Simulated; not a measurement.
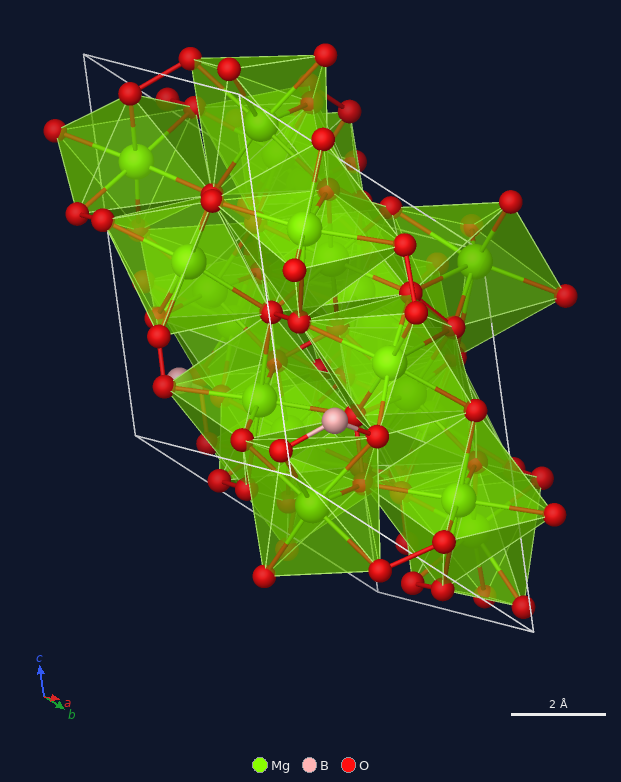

**Figure 1.** The structure as given in the input (polyhedral view of the cell of the calculation, seen slightly off an axis; polyhedra are completed across the faces of the cell). An atom can appear more than once, as a periodic image.

# Run report: Mg$_{16}$BO$_{31}$, single-point calculation (part 1 of 2)

System: Mg$_{16}$BO$_{31}$ (defect cell, 48 atoms in the cell).
Method: DFT PBE, scalar-relativistic, plane waves, PAW, spin-polarised.

The structure derives from a Materials Project entry.

### Input
```yaml
crystal:
  lattice:
    - [-4.828612, 4.828612, 4.828612]
    - [4.828612, -4.828612, 4.828612]
    - [4.828612, 4.828612, -4.828612]
  atoms:
    - { symbol: Mg, position: [0.4931025198, 0.2494554436, 0.2481749806] }
    - { symbol: Mg, position: [-0.0031002571, 0.7458466368, 0.2425912175] }
    - { symbol: Mg, position: [-0.0211012813, 0.2272564364, 0.7384133048] }
    - { symbol: Mg, position: [0.5061895879, 0.7506746114, 0.7394245039] }
    - { symbol: Mg, position: [0.7484114379, 0.2508221258, -0.0015210066] }
    - { symbol: Mg, position: [0.249136342, 0.7463383955, -0.0086818326] }
    - { symbol: Mg, position: [0.2602882234, 0.2497414597, 0.5089530328], spin: 0.02 }
    - { symbol: Mg, position: [0.7457973127, 0.757524613, 0.498819408] }
    - { symbol: Mg, position: [0.7251325985, -0.0238144015, 0.2269648581] }
    - { symbol: Mg, position: [0.2583478982, 0.5155910881, 0.2461276979] }
    - { symbol: Mg, position: [0.253310709, 0.0012548411, 0.7453000583] }
    - { symbol: Mg, position: [0.7465684756, 0.4881391346, 0.7414900672] }
    - { symbol: Mg, position: [-0.0080139226, -0.0310802564, -0.0420746022] }
    - { symbol: Mg, position: [0.4918293799, 0.4898925543, -0.0084002894] }
    - { symbol: Mg, position: [0.5161401628, -0.002025208, 0.5089000399] }
    - { symbol: Mg, position: [0.0022261285, 0.5132151592, 0.5062453233] }
    - { symbol: B, position: [0.0047674253, 0.2289782257, 0.2383836526], spin: 0.09 }
    - { symbol: O, position: [0.5011706441, 0.659431866, 0.2432124676] }
    - { symbol: O, position: [0.501710064, 0.1557647553, 0.7475801488] }
    - { symbol: O, position: [-0.0016215931, 0.6550138051, 0.7475075041] }
    - { symbol: O, position: [0.1557814171, 0.2460035071, -0.0012041122], spin: 0.01 }
    - { symbol: O, position: [0.6457049671, 0.7242655894, -0.0221189487] }
    - { symbol: O, position: [0.6595142997, 0.2414096871, 0.491265344], spin: 0.01 }
    - { symbol: O, position: [0.1652189284, 0.7616653954, 0.5006155166] }
    - { symbol: O, position: [0.2437226206, -0.0039678972, 0.1521257491] }
    - { symbol: O, position: [0.7422906499, 0.4984055699, 0.1560483832] }
    - { symbol: O, position: [0.7458126701, -0.0137169902, 0.6880471746], spin: 0.01 }
    - { symbol: O, position: [0.2483971333, 0.4979187595, 0.6574199376], spin: 0.02 }
    - { symbol: O, position: [0.574250257, 0.0905595029, 0.0858014544], spin: 0.01 }
    - { symbol: O, position: [0.0875574609, 0.5912180841, 0.0779391117] }
    - { symbol: O, position: [0.083309782, 0.0853753596, 0.582264603], spin: 0.01 }
    - { symbol: O, position: [0.5894173295, 0.5819834268, 0.5833932081], spin: 0.02 }
    - { symbol: O, position: [0.403063518, 0.4080012564, 0.4046644582], spin: 0.02 }
    - { symbol: O, position: [0.9062877314, 0.9096051113, 0.3991084413] }
    - { symbol: O, position: [0.9098427628, 0.405747515, 0.9077843775] }
    - { symbol: O, position: [0.4118895857, 0.906501683, 0.9010831561] }
    - { symbol: O, position: [0.2488296457, -0.0023477476, 0.3330296038], spin: 0.01 }
    - { symbol: O, position: [0.7438259529, 0.4995437938, 0.335371086] }
    - { symbol: O, position: [0.8593195509, 0.0652906135, 1.0775628134], spin: 0.07 }
    - { symbol: O, position: [0.2419256639, 0.4906276332, 0.8314580348] }
    - { symbol: O, position: [0.3324133564, 0.2443505439, -0.0049706833] }
    - { symbol: O, position: [0.8285323732, 0.7315820633, -0.0160434601] }
    - { symbol: O, position: [0.8380493654, 0.2425984573, 0.4858634988], spin: 0.01 }
    - { symbol: O, position: [0.340235389, 0.7548677098, 0.4997347475] }
    - { symbol: O, position: [0.0205293511, 0.4001007236, 0.2689699306], spin: 0.05 }
    - { symbol: O, position: [0.4911173131, 0.8338446132, 0.2434445096] }
    - { symbol: O, position: [0.5028083273, 0.3344752231, 0.749742781] }
    - { symbol: O, position: [0.0001083056, 0.8254228658, 0.7273477287] }
magnetization:
  spin_polarized: true
basis:
  ecutwfc: 420
  fft_grid_basis: typed
kpoints:
  mp_grid: { grid: [2, 2, 2] }
hamiltonian:
  xc: pbe
  pseudopotentials: { kind: paw }
scf:
  occupations: { method: gaussian, width: 0.05 }
  n_extra_bands: 18
output:
  forces: true
  stress: false
  eigenvalues: true
  bader: false
  write_density: false
  volumetric_format: npy
  populations: true
  band_densities:
    - { e_range: [-1.25, -0.64] }
    - { e_range: [0.64, 1.25] }
    - { e_range: [-0.75, -0.62] }
    - { e_range: [0.62, 0.78] }
    - { e_range: [3.81, 3.95] }
    - { e_range: [4.29, 4.43] }
  dos:
    e_range: [-30, 8]
    de: 0.02
    method: { smearing: { sigma: 0.03, scheme: gaussian } }
    projected: { site_lists: { B: [B], Mg: [Mg], O: [O] } }
checkpoint:
  read: start.run
  write: ck
  compress: false
  write_wavefunctions: false
  write_every: 100000
```

Machine: 4 threads of Intel Xeon (Granite Rapids), 32 GiB of memory available, shared host.

Command:
```bash
dft run input.yaml --threads 4 --pin off --max-ram 10240MiB --backend cpu --events-out ev --progress --plain --runs-dir out
```

### Output
```
Warning: the band count 193 (scf.n_extra_bands) hosts the net moment |M| = 0.3600 μB (N_el = 349) but caps the reachable moment at 2·n_bands − N_el = 37.0000 μB, below the 223 bands that the automatic rule leaves for it — a moment growing past the seed, or the majority channel's smearing tail, pins there with fewer empty majority states than that count leaves; raise or omit scf.n_extra_bands unless the cap is intended
Warning: checkpoint.read: spin seed differs: saved 2efebaa3a971…, current 8a709a3485c1…; the loaded state replaces the seed-built initial guess (but the starting_ns of a DFT+U solve that opens without the state's occupation matrices), so the run may converge into the producing seed's basin, or, where the symmetry group that follows from this deck's starting moments and starting_ns does not hold the saved magnetisation, lose that magnetisation at its first build. Where atoms have moved since the state was saved, this difference can also decide whether moments are moved with them. A self-consistent run of this deck without the state starts from its starting moments and, under a DFT+U term, its starting_ns
scf.n_extra_bands = 18 over 175 filled bands (N_el = 349.0): the run solves 193 bands
Engine: dft, x86_64-unknown-linux-gnu
Pseudopotentials: kind: paw
Pseudopotential: Mg, paw, valence charge 10, recommended cutoff 420 eV (normal), Mg.paw
Pseudopotential: B, paw, valence charge 3, recommended cutoff 420 eV (normal), B.paw
Pseudopotential: O, paw, valence charge 6, recommended cutoff 420 eV (normal), O.paw
Functional definition: PBE
  parameter kappa = 0.804
  parameter beta = 0.06672455060314922
  exchange = pbe_x(kappa = kappa, mu = beta*pi^2/3)
  correlation = pbe_c(beta = beta)
Crystal: 48 atoms, lattice volume = 450.326 Å³
Basis set: ecut = 420 eV, 8781 PW (Γ), exchange–correlation on 120×120×120 points (8 copies of the dense FFT grid, shifted against one another)
Bands: 193, of which v1, the nominal top of the filled ones, is band 175 counted from 1 (174 counted from 0)
Symmetry: 1 space group operations
Space group: P1 (ITA 1), of the structure as read, at distance tolerance 7.7e-5 Å
Magnetic group: BNS 1.1 (UNI 1), of the structure as read, at distance tolerance 7.7e-5 Å
k-points: 8
Non-local potential: Mg, projectors of the file, l = 0: 3, l = 1: 2, l = 2: 1
Non-local potential: B, projectors of the file, l = 0: 2, l = 1: 2, l = 2: 1
Non-local potential: O, projectors of the file, l = 0: 2, l = 1: 2, l = 2: 1
PAW form: soft (Blöchl's): semilocal exchange-correlation on the pseudo side does not see the compensation charge
PAW one-centre angular grid: Mg, 110 points (default); XC on 64 Gauss nodes
PAW one-centre angular grid: B, 110 points (default); XC on 64 Gauss nodes
PAW one-centre angular grid: O, 110 points (default); XC on 64 Gauss nodes
Initial density: read from a saved state, or passed on in memory by an earlier SCF of this step, an earlier step, the calling program or the single point that the run made first
Stability of the state it starts from, as read at its close in the collinear treatment: not read negative (Ritz values of 1 − χ₀K, real part plus size of imaginary part, from 0.82 to 0.84, by its mixing steps under no symmetry); its run was given moments
Starting moments: Σ|m| = 0.36 μB on 14 of 48 sites; this step starts from the density that it was given
Initial wavefunctions: pseudopotential atomic-orbital guess
Functional: x = pbe(κ = 0.804, μ = 0.2195149727645171), c = pbe(β = 0.06672455060314922)
iter 1 solved again at ethr=6.77e-9 eV; its pass at ethr=3.10e-3 eV (dr2=2.36e-5 eV) is discarded
SCF iter   1: F=—  HF=-48530.480548 eV  |F-HF|=—  |Δ(HF+E_count)|=         —  Δρ=3.25e-7 (↑3.25e-7 ↓2.83e-7)  dr2=9.81e-10  dr2_m=9.17e-11  M=1.000 μB ∫|m|=1.058 μB  β_m=0.30  ethr=6.77e-9  ⟨swp⟩=4.6  Hψ=23597  notcnv=0
preconditioner: auto → Resta (q_TF=auto, 2.615 Å⁻¹)  ε∞=5.6  [insulator: Δε(μ)=1.305 eV  Ē_g=12.127 eV  σ=0.050 eV  W_gap=1.00  n_scr=140 (ndim 8)  ℏωp=26.0 eV  f_vac=0.001  D(μ)=0.00/eV (n_scr^D=0)  ε∞_Penn≈5.6]
spin=Collinear: Resta preconditioning applied to the charge; magnetization (m = ρ↑ − ρ↓) channel mixes plain (no charge-response kernel on spin).
SCF iter   2: F=-48530.480548 eV  HF=-48530.480548 eV  |F-HF|=2.62e-10  |Δ(HF+E_count)|=   4.33e-8  Δρ=1.82e-7 (↑1.82e-7 ↓1.72e-7)  dr2=3.73e-10  dr2_m=4.02e-11  M=1.000 μB ∫|m|=1.058 μB  ethr=1.00e-12  ⟨swp⟩=7.9  Hψ=10186  notcnv=0
SCF 1 converged in 2 iterations: F = -48530.480548 eV  dr2 = 3.73e-10
  greatest PAW one-centre occupation: 1.000 electrons in one spin orbital (limit 2), on the Mg atom at site 13 (counted from 0), in its partial waves of l = 0
NSCF: frozen V_eff on 8 k-points
SCF converged after 2 iterations
Magnetization: 1.0000 μB (175.0000 up, 174.0000 down)
Absolute magnetization: 1.0605 μB (∫|ρ↑−ρ↓|, with the PAW one-centre terms)
Spin contamination: 0.0031 ħ² per cell (⟨S²⟩ above its minimum at these occupations)
Per-site moments (μB) at R_I (Å): [(0.00036661529456209015, 0.8335489879001642), (-4.3405998986050345e-5, 0.8559840479277574), (0.0002646097159375055, 0.8532833974632097), (0.000396457855834547, 0.8424063256010197), (0.0030024714145364738, 0.8453970554326189), (0.00010764976796529792, 0.8397684202750599), (0.01641874339421117, 0.8290026994891005), (0.0002691588292804214, 0.8399290332647871), (0.00017073941104753983, 0.8252688579061487), (-0.00031504312202725043, 0.8245760546835955), (0.0001285180251190364, 0.8273358173339778), (5.5167798326178875e-5, 0.837054921534909), (-0.0003615504050489698, 0.7913689651046812), (8.73831161324203e-5, 0.8330254523155723), (0.00017482670856504206, 0.8383915337865498), (-0.00031884668425222825, 0.8150256740452678), (0.09081054071236862, 0.5432521886353102), (0.00035231408900681277, 0.6138933250673774), (0.00012267258227068847, 0.6128141434316028), (0.00030787407666789276, 0.6129347885514309), (0.008451402909837823, 0.615687233151428), (0.0003882848048400947, 0.6157317340154239), (0.005906755095738578, 0.621088893608625), (0.00018936610334110803, 0.6129736842314516), (0.0012146864447332216, 0.6165400534778488), (0.003393099366728931, 0.6155878397517243), (0.010404866768475766, 0.8399290332647871), (0.02045254504681246, 0.6166517528673118), (0.005615380563647395, 0.6149806889408692), (0.0007125936479614059, 0.6148393187837615), (0.006643151970930345, 0.616725572842867), (0.01637753631139897, 0.6209034305113343), (0.018123879956586243, 0.6209034305113343), (0.0019428719880401014, 0.616725572842867), (0.0017481090710211894, 0.6148393187837615), (4.2287184655995955e-5, 0.6149806889408692), (0.009960772134618082, 0.6165400534778488), (4.008161542323212e-5, 0.6155878397517243), (0.06873530992406435, 0.5432521886353102), (0.0030230147396410646, 0.6166517528673118), (0.001133435762915946, 0.615687233151428), (0.00031920867445813195, 0.6157317340154239), (0.005137902217286584, 0.621088893608625), (0.00010848488737846356, 0.6129736842314516), (0.053070209135945755, 0.5439260791869085), (0.0005441348959799592, 0.6138933250673774), (0.0002492813222421127, 0.6128141434316028), (0.0006274690196211754, 0.6129347885514309)]
Free energy (F): -48530.480548 eV
Harris-Foulkes:  -48530.480548 eV  (|F-HF|=2.62e-10)
Internal energy: -48530.480548 eV  (E = F + TS)
E sigma→0 (E₀):  -48530.480548 eV
Fermi energy:    8.806020 eV
--- Per-component energies (eV) ---
  E_band       = -5231.990401
  E_kinetic    = 6739.509202
  E_local      = -32127.468855  (includes V_loc(G=0)·N_el)
  E_nonlocal   = 3031.157027
  E_hartree    = 11118.428534
  E_xc         = -2802.772148
  E_vxc        = -3581.071681  (∫ρ·V_xc dr)
  E_paw        = -9643.152156  (= ΣΔE_a)
  E_vpaw       = -1531.049393  (= ΣTr[D̂ρ^β])
  E_aug_tail   = 0.076319  (compensation charges beyond the density's cutoff)
  E_ewald      = -24846.258471
  E_smearing   = -0.000000  (= −TS)
  E_closure    = 0.000000  (closes the sum)
  Σ components = -48530.480548   (vs F -48530.480548, Δ=0.00e0)
--- Forces (eV/Å), atoms counted from 1 ---
  atom   1  Mg    -0.00032636     0.00558413     0.00115995
  atom   2  Mg     0.00000368     0.00534287    -0.00207068
  atom   3  Mg    -0.00387224     0.00340416     0.00018615
  atom   4  Mg     0.00614847     0.00679545    -0.00500348
  atom   5  Mg    -0.00263316    -0.01864037    -0.00551642
  atom   6  Mg    -0.00503955     0.00182692     0.00129860
  atom   7  Mg     0.00646656     0.04674170     0.00039921
  atom   8  Mg    -0.00348924    -0.00187685     0.00306919
  atom   9  Mg    -0.00591078    -0.00492430     0.00179772
  atom  10  Mg    -0.00164616    -0.00035023     0.00825817
  atom  11  Mg    -0.00539639     0.00043639     0.00480061
  atom  12  Mg     0.00176720    -0.00143595    -0.00064065
  atom  13  Mg     0.01234596    -0.00407494    -0.00763177
  atom  14  Mg    -0.00089205    -0.00310400     0.00097304
  atom  15  Mg     0.00231405     0.00100740    -0.00023118
  atom  16  Mg     0.00756125    -0.00142161     0.00920424
  atom  17  B      0.02415939    -0.03299522     0.01732885
  atom  18  O      0.00066385    -0.00177154     0.00001790
  atom  19  O      0.00062732     0.00662702     0.00057718
  atom  20  O      0.00615203    -0.00685041     0.00262398
  atom  21  O     -0.00082001     0.00095086     0.00015602
  atom  22  O      0.00161834     0.00177922     0.00939490
  atom  23  O      0.00231144    -0.00163963    -0.00352195
  atom  24  O     -0.00215715     0.00813691    -0.00894593
  atom  25  O     -0.00373978    -0.00056644    -0.00041678
  atom  26  O     -0.00052240     0.00426613    -0.00217776
  atom  27  O     -0.00426653     0.01094695    -0.00586765
  atom  28  O      0.00222726    -0.00932585    -0.00089941
  atom  29  O      0.00410550     0.00223912     0.00370913
  atom  30  O     -0.00214400     0.00614453    -0.00063616
  atom  31  O     -0.00005422     0.00581822    -0.00480198
  atom  32  O     -0.00354251    -0.00157093    -0.00369733
  atom  33  O      0.01187852    -0.00315588     0.00283730
  atom  34  O     -0.00468486     0.00503335    -0.00795998
  atom  35  O     -0.00178855    -0.00072050     0.00186409
  atom  36  O     -0.00157221    -0.00148683    -0.00378136
  atom  37  O     -0.00767466     0.00405451    -0.00167965
  atom  38  O      0.00115649    -0.00018219     0.00100913
  atom  39  O     -0.01949468    -0.01174573    -0.01039393
  atom  40  O     -0.00197775     0.00098727     0.00090867
  atom  41  O     -0.00016356     0.00020592     0.00248429
  atom  42  O     -0.00098942    -0.00598933     0.00179868
  atom  43  O      0.00073848     0.00178390     0.00011615
  atom  44  O     -0.00365119    -0.00128328    -0.00271583
  atom  45  O     -0.00342310    -0.00052744     0.00314718
  atom  46  O     -0.00196945    -0.00054065     0.00242118
  atom  47  O     -0.00046492    -0.01428417    -0.00054446
  atom  48  O      0.00206280     0.00034196    -0.00240601
  max |Σ_I F_I| component: 9.36e-6 eV/Å
```

Cost: the run behind this (48 atoms in its input, 2 SCF iterations) took 41 s of wall time on 4 threads of Intel Xeon 6975P-C (Granite Rapids). The machine was shared, so the time is rough. The program was a development build.
